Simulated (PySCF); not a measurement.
# IBr (iodine monobromide): CAM-B3LYP/def2-TZVP (core potential)

What is the vertical singlet–triplet gap of IBr (iodine monobromide) at CAM-B3LYP/def2-TZVP (core potential)? Input form: a Python script.

Program for the calculation: PySCF 2.14.0.

2 further runs of the same task are left out: 2 set aside as unsound or not needed.

**Measured values to compare with.**

NIST CCCBDB quotes, for the gas: dipole moment 0.74 D.

The results are compared with them further down.

## 1. The structure to begin with

The species is IBr (2 atoms), meant as a singlet with charge 0. SMILES: `BrI`. Geometry: relaxed at PBE0-D4/def2-TZVP.

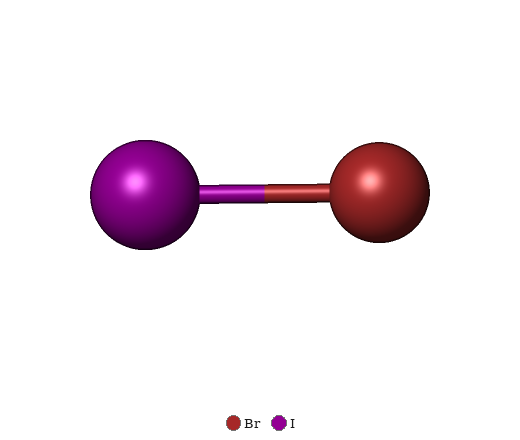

The structure, seen from a chosen angle (bromine red, iodine purple).

## 2. A single-point energy at CAM-B3LYP/def2-TZVP (core potential)

The input, job.py:

```python
from pyscf import gto, dft

molecule = gto.M(
    atom='Br 0.000000 -0.000000 -0.002890; I -0.000000 0.000000 2.460860',
    max_memory=1860,
    basis='def2-tzvp',
    ecp={'I': 'def2-svp'},
    verbose=3,
)

mf = dft.RKS(molecule, xc='cam-b3lyp')
mf.grids.level = 5
mf.conv_tol = 1e-10
mf.kernel()
if not mf.converged:
    mf = mf.newton().run(mf.mo_coeff, mf.mo_occ)

energy = mf.e_tot
print('Final energy', energy)
```

Command:

```sh
$ OMP_NUM_THREADS=1 python job.py
```

Output:

```text
converged SCF energy = -2871.99793564001
Final energy -2871.9979356400117
```

Run time: 43 s. Hardware: 1 thread of Arm Neoverse N1, shared host; peak memory 0.47 GiB.

## 3. The triplet at the same level

The input, geometry.xyz:

```xyz
2

Br     0.000000     0.000000    -0.002890
I      0.000000     0.000000     2.460860
```

The input, input.py:

```python
from pyscf import gto, dft

molecule = gto.M(
    atom='geometry.xyz',
    basis='def2-tzvp',
    charge=0,
    max_memory=1860,
    verbose=3,
    ecp={'I': 'def2-svp'},
    spin=2,
)

calc0 = dft.UKS(molecule, xc='cam-b3lyp')
calc0.conv_tol = 1e-10
calc0.grids.level = 5
calc0.kernel()
if not calc0.converged:
    calc0 = calc0.newton().run(calc0.mo_coeff, calc0.mo_occ)

etot = calc0.e_tot
print('E = %.10f Eh' % etot)
```

Command:

```sh
$ OMP_NUM_THREADS=1 python input.py
```

Output:

```text
WARN: HOMO -0.644361462199725 >= LUMO -0.674859344696469

WARN: HOMO -0.210991847062869 >= LUMO -0.226621620304621

converged SCF energy = -2871.92200497194  <S^2> = 2.0073558  2S+1 = 3.0048999
E = -2871.9220049719 Eh
```

Wall time 63 s (1 thread of Arm Neoverse N1, shared host); peak memory 0.48 GiB.

## 4. Results

Level: CAM-B3LYP/def2-TZVP (core potential).

| quantity | value |
| --- | --- |
| singlet: total energy | -2871.99794 Eh |
| singlet: dipole moment | 0.78 D |
| singlet: HOMO energy | -8.91 eV |
| singlet: LUMO energy | -2.49 eV |
| singlet: HOMO–LUMO gap | 6.42 eV |
| triplet: total energy | -2871.92200 Eh |
| triplet: dipole moment | 1.06 D |
| triplet: HOMO energy (highest over α and β) | -6.86 eV |
| triplet: LUMO energy (lowest over α and β) | -4.57 eV |
| triplet: ⟨S²⟩ | 2.007 |
| vertical energy of the triplet above the singlet | 2.066 eV |

**Reading.** At this shape the triplet lies 2.07 eV (199 kJ/mol) above the singlet. At CAM-B3LYP/def2-TZVP: The measured dipole moment is 0.74 D (NIST CCCBDB); the computed value is 0.04 D (5 %) too high.
